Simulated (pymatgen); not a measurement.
# LiHF₂: X-ray and neutron lines compared

LiHF₂ in the monoclinic space group C2/m, with a = 5.095 Å, b = 3.070 Å, c = 4.903 Å and β = 121.0° (computed by DFT). The two patterns below are simulations from the same structure, for X-rays of 0.4138 Å and neutrons of 1 Å (without magnetic scattering). The axis d doesn’t depend on the wavelength, so lines of the same planes stand at the same place.

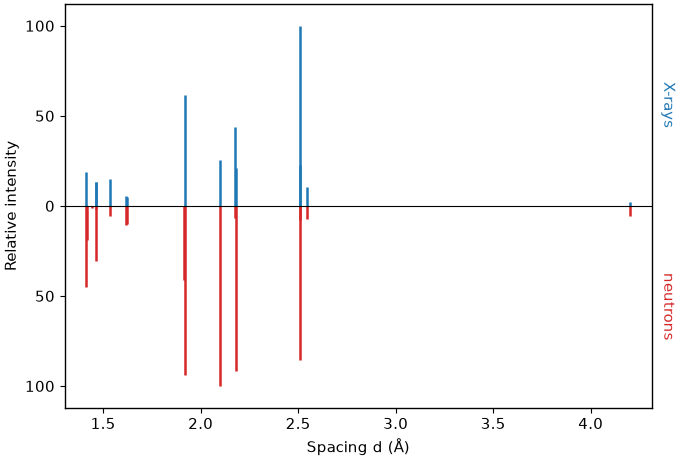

In the range that both cover, (111̄) (d = 2.508 Å) is the strongest line with X-rays and (002) (d = 2.101 Å) with neutrons. (002) goes from 25 % with X-rays to 100 % with neutrons. (202̄) goes from 44 % with X-rays to 7 % with neutrons. X-rays scatter from electrons, so F with 9 of them outweighs H with 1, and the atoms' scattering falls off towards small d. Neutrons scatter from nuclei, without such a fall-off, and with scattering lengths that have nothing to do with the number of electrons: 5.7 fm for F, −1.9 fm for Li and −3.7 fm for H. The negative sign of Li and H means a phase opposite to that of the other nuclei. The X-ray pattern was computed with B factors of 0.6 to 0.7 Å², the neutron pattern with B factors of 1.2 to 1.5 Å². Both patterns are scaled to their strongest line in the range shown; lines under about 1 % are missing. The run says nothing on whether this crystal structure is the stable one.

Measured cost of the runs behind these results (pymatgen, LiHF2), all on 1 thread of Arm Neoverse V2, shared host:

| run | wall time |
| --- | --- |
| X-ray powder pattern | 1.2 s |
| neutron powder pattern | 1.2 s |
